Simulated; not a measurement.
**Single-point calculation, with input and output: Al2O3**

Al2O3 (5 atoms in the cell), computed with DFT LDA, scalar-relativistic, plane waves, PAW, no spin polarisation.

The structure derives from a Materials Project entry. It belongs to a series of runs on one base structure; here: kmesh displaced: [4, 4, 4] Gamma-centred. Figures and captions count atoms from 1; the log counts them from 0 in places.

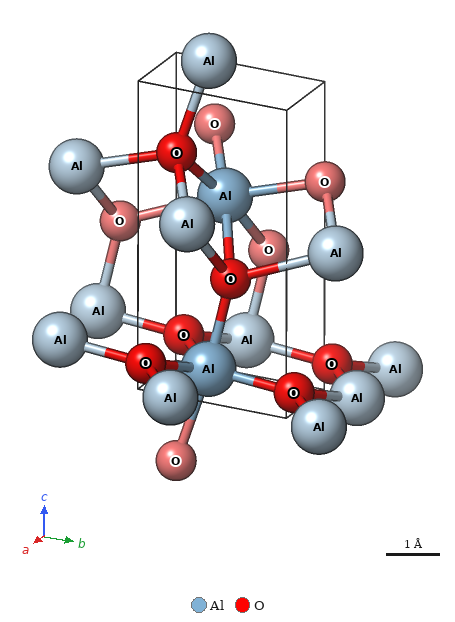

*The input geometry (ball-and-stick view of the cell of the calculation, set on other vectors, seen slightly off an axis; neighbours outside the cell are drawn fainter). An atom can appear more than once, as a periodic image.*

Input
```yaml
crystal:
  lattice:
    - [1.4526210717, 0.8587864984, 5.7110296991]
    - [-1.5586000161, 0.8020968534, 5.7471299918]
    - [-0.1020841449, -1.7432916337, 5.7414625973]
  atoms:
    - { symbol: Al, position: [0.785613458, 0.7874098296, 0.8419920403] }
    - { symbol: Al, position: [0.3227211896, 0.299238003, 0.3028623788] }
    - { symbol: O, position: [0.97287396, 0.9935508456, 0.9380081993] }
    - { symbol: O, position: [0.4101206381, 0.4393557388, 0.4058189527] }
    - { symbol: O, position: [0.1726775577, 0.1929018392, 0.2459749437] }
basis:
  ecutwfc: 420
kpoints:
  mp_grid: { grid: [4, 4, 4] }
hamiltonian:
  xc: lda
scf:
  occupations: { method: gaussian, width: 0.02 }
output:
  forces: true
  stress: true
  eigenvalues: true
```

Command:
```bash
dft run input.yaml --threads 1 --pin off --max-ram 2560MiB --backend cpu --events-out ev --progress --plain --runs-dir out
```

What the program printed
```
basis.fft_grid_basis auto: the FFT boxes are laid along the combinations [[1, -1, 0], [0, 1, -1], [1, 0, 0]] of the cell's own vectors, 3.012, 2.933 and 5.955 Å long. The dense box has 24×20×40 points. Along the cell's own vectors, as sized, it would have 40×45×45, 4.22 times as many. basis.fft_grid_basis: typed keeps the cell's own vectors: state it where this run's energies or levels are differenced outside the engine with another run's, or held beside a run that keeps those vectors.
Engine: dft, aarch64-unknown-linux-gnu
Pseudopotentials: kind: paw
Pseudopotential: Al, paw, valence charge 3, recommended cutoff 420 eV (normal), Al.paw
Pseudopotential: O, paw, valence charge 6, recommended cutoff 420 eV (normal), O.paw
Functional definition: SPW92
  exchange = slater_x
  correlation = pw_c
Crystal: 5 atoms, lattice volume = 44.409 Å³
Basis set: ecut = 420 eV, 845 PW (Γ), FFT grids on a1−a2, a2−a3, a1
Bands: 17, of which v1, the nominal top of the filled ones, is band 12 counted from 1 (11 counted from 0)
Symmetry: 1 space group operations
Space group: P1 (ITA 1), of the structure as read, at distance tolerance 3.5e-5 Å
k-points: 36 of 64 (time reversal used)
Non-local potential: Al, projectors of the file, l = 0: 2, l = 1: 2, l = 2: 1
Non-local potential: O, projectors of the file, l = 0: 2, l = 1: 2, l = 2: 1
PAW form: soft (Blöchl's): semilocal exchange-correlation on the pseudo side does not see the compensation charge
PAW frozen core: Al, regenerated for the run's functional, and the local potential with it (the file was generated under x = pbe(κ = 0.804, μ = 0.2195149727645171), c = pbe(β = 0.06672455060314922))
PAW frozen core: O, regenerated for the run's functional, and the local potential with it (the file was generated under x = pbe(κ = 0.804, μ = 0.2195149727645171), c = pbe(β = 0.06672455060314922))
PAW one-centre angular grid: Al, 110 points (default); XC on 64 Gauss nodes
PAW one-centre angular grid: O, 110 points (default); XC on 64 Gauss nodes
Initial density: superposition of atomic densities (neutral atoms: chi_scale 0, normalization atom), corrected by the library's trained network
Initial wavefunctions: pseudopotential atomic-orbital guess
Functional: x = slater, c = lda
SCF iter   1: F=—  HF=-2698.600459 eV  |F-HF|=—  |Δ(HF+E_count)|=         —  Δρ=1.53e-2  dr2=9.35e-2  ethr=1.77e-3  ⟨swp⟩=6.2  Hψ=3646  notcnv=0
preconditioner: auto → none  [insulator: Δε(μ)=3.817 eV  Ē_g=16.164 eV  σ=0.020 eV  W_gap=1.00  n_scr=6 (ndim 8)  ℏωp=27.3 eV  f_vac=0.000  D(μ)=0.00/eV (n_scr^D=0)  ε∞_Penn≈3.9]
SCF iter   2: F=—  HF=-2698.573586 eV  |F-HF|=—  |Δ(HF+E_count)|=   2.69e-2  Δρ=3.04e-3  dr2=3.10e-3  ethr=3.90e-4  ⟨swp⟩=3.0  Hψ=1362  notcnv=0  defer=36
SCF iter   3: F=—  HF=-2698.572583 eV  |F-HF|=—  |Δ(HF+E_count)|=   1.00e-3  Δρ=1.04e-3  dr2=2.36e-4  ethr=1.29e-5  ⟨swp⟩=2.9  Hψ=985  notcnv=0
automatic band count: iteration 3 solves 16 bands in place of 17: the levels show a gap, and the empty bands left out lie too high to hold charge; the band table lists the bands solved (type scf.n_extra_bands for more)
SCF iter   4: F=—  HF=-2698.572495 eV  |F-HF|=—  |Δ(HF+E_count)|=   8.81e-5  Δρ=1.83e-4  dr2=1.32e-5  ethr=9.83e-7  ⟨swp⟩=2.3  Hψ=983  notcnv=0
SCF iter   5: F=—  HF=-2698.572490 eV  |F-HF|=—  |Δ(HF+E_count)|=   4.21e-6  Δρ=2.34e-5  dr2=9.78e-8  ethr=5.51e-8  ⟨swp⟩=2.0  Hψ=899  notcnv=0
SCF iter   6: F=-2698.572490 eV  HF=-2698.572490 eV  |F-HF|=2.70e-9  |Δ(HF+E_count)|=   1.30e-8  Δρ=4.67e-6  dr2=4.55e-9  ethr=4.08e-10  ⟨swp⟩=2.1  Hψ=2092  notcnv=0
SCF 1 converged in 6 iterations: F = -2698.572490 eV  dr2 = 4.55e-9
  greatest PAW one-centre occupation: 0.863 electrons in one spin orbital (limit 2), on the O atom at site 2 (counted from 0), in its partial waves of l = 0
```

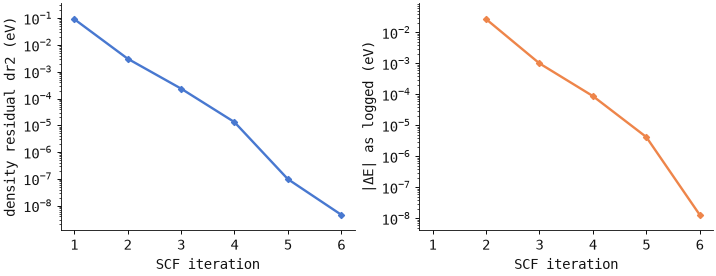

*Convergence of the self-consistent field: density residual dr2 and size of the energy change against the SCF iteration.*

The residual falls at every step.

```
SCF converged after 6 iterations
Free energy (F): -2698.572490 eV
Harris-Foulkes:  -2698.572490 eV  (|F-HF|=2.70e-9)
Internal energy: -2698.572490 eV  (E = F + TS)
E sigma→0 (E₀):  -2698.572490 eV
Fermi energy:    9.698571 eV
--- Per-component energies (eV) ---
  E_band       = 17.129329
  E_kinetic    = 587.856736
  E_local      = -1035.589741  (includes V_loc(G=0)·N_el)
  E_nonlocal   = 170.358208
  E_hartree    = 380.449188
  E_xc         = -301.507845
  E_vxc        = -345.254323  (∫ρ·V_xc dr)
  E_paw        = -1330.473753  (= ΣΔE_a)
  E_vpaw       = -121.147570  (= ΣTr[D̂ρ^β])
  E_aug_tail   = 0.007727  (compensation charges beyond the density's cutoff)
  E_ewald      = -1170.075207
  E_core_change = 0.402198  (= ΣΔE_core)
  E_smearing   = -0.000000  (= −TS)
  E_closure    = -0.000000  (closes the sum)
  Σ components = -2698.572490   (vs F -2698.572490, Δ=0.00e0)
--- Forces (eV/Å), atoms counted from 1 ---
  atom   1  Al    -0.00776030     0.89220466     2.81083202
  atom   2  Al    -0.74530182     1.92274728    -0.49015043
  atom   3  O      0.30802139    -2.71709370     2.24917047
  atom   4  O      0.41355761    -0.83704885     0.16982803
  atom   5  O      0.03147937     0.73916848    -4.73965526
  max |Σ_I F_I| component: 2.48e-5 eV/Å
--- Stress (GPa, compression-positive) ---
       -9.077705      -1.336777       1.111147
       -1.336777      11.263491       1.241507
        1.111147       1.241507       4.767216
  P = ⅓ Tr σ = 2.3177 GPa (23.177 kbar)
--- Band table (eV; the first three rows and the last of 36) ---
  k-point 0: bands = ["-11.9539", "-10.3187", "-8.8288", "2.0282", "3.3480", "3.9427", "4.4275", "5.0306", "5.3610", "7.0214", "7.0744", "7.7124", "11.6847", "15.0210", "15.7183", "19.9489"]
  k-point 1: bands = ["-11.2809", "-10.0455", "-8.5856", "1.1671", "2.4516", "3.5831", "3.9335", "4.2471", "4.8693", "5.7575", "6.9733", "7.3810", "13.7326", "15.3938", "16.7101", "18.6205"]
  k-point 2: bands = ["-10.2226", "-9.9069", "-8.4961", "0.1999", "1.5834", "2.4953", "3.5316", "4.1926", "4.4700", "5.2666", "6.7985", "7.2375", "14.1956", "14.9919", "17.1639", "18.3401"]
  k-point 35: bands = ["-11.5779", "-11.0684", "-8.3683", "1.2192", "3.9087", "4.4022", "5.0646", "5.1264", "5.4463", "6.0383", "7.0562", "7.1255", "12.9039", "14.1279", "15.5292", "19.6923"]
```

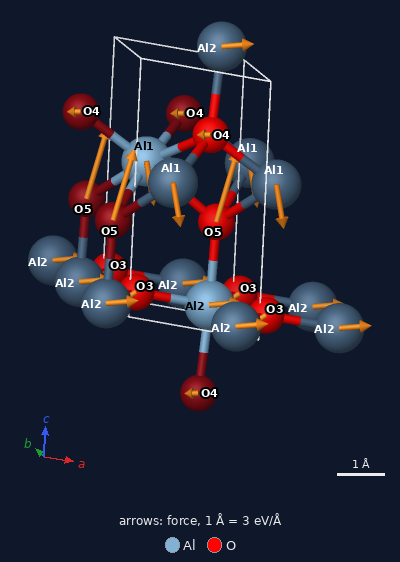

*Forces on the atoms as orange arrows (ball-and-stick view of the cell of the calculation, set on other vectors, seen slightly off an axis; neighbours outside the cell are drawn fainter; atoms are numbered from 1 in the order of the input).*

The largest act on O5 (4.80 eV/Å); O3 (3.54 eV/Å); Al1 (2.95 eV/Å); Al2 (2.12 eV/Å). The geometry is not a stationary point of this energy.

Results in brief

- outcome: converged
- space group (tolerance 0.01 Å): P1 (1)
- electrons treated: 24
- free energy: −2698.5725 eV
- Fermi energy: 9.699 eV
- gap on the k-point mesh: 3.97 eV
- pressure: 2.32 GPa
- largest force (length of the vector): 4.797 eV/Å
- hardware: 1 thread of Arm Neoverse V1, 24 GiB of memory available, shared host
- wall time: 2.9 s
- peak memory: 0.29 GiB
